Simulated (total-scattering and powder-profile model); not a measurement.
# Telling ZnSe and Zn apart in a mixed powder

Simulated scans for Cu Kα₁ and Kα₂ radiation of powders mixed from ZnSe (F4̄3m) and Zn (P6₃/mmc). The ticks mark the lines of each phase that reach 3 % of its strongest.

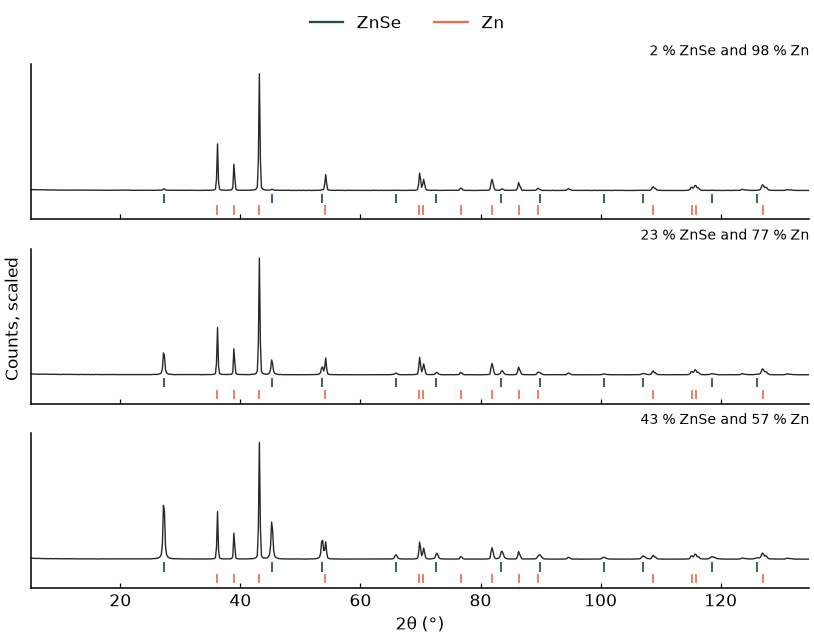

With 2 % by weight, the clearest line of ZnSe that stands apart, (111) at 27.2°, reaches only 1.4 % of the highest peak and is easily overlooked. Equal weights don't give equal lines: heights depend on what each structure scatters, on how many lines share it, and on how wide the lines are.
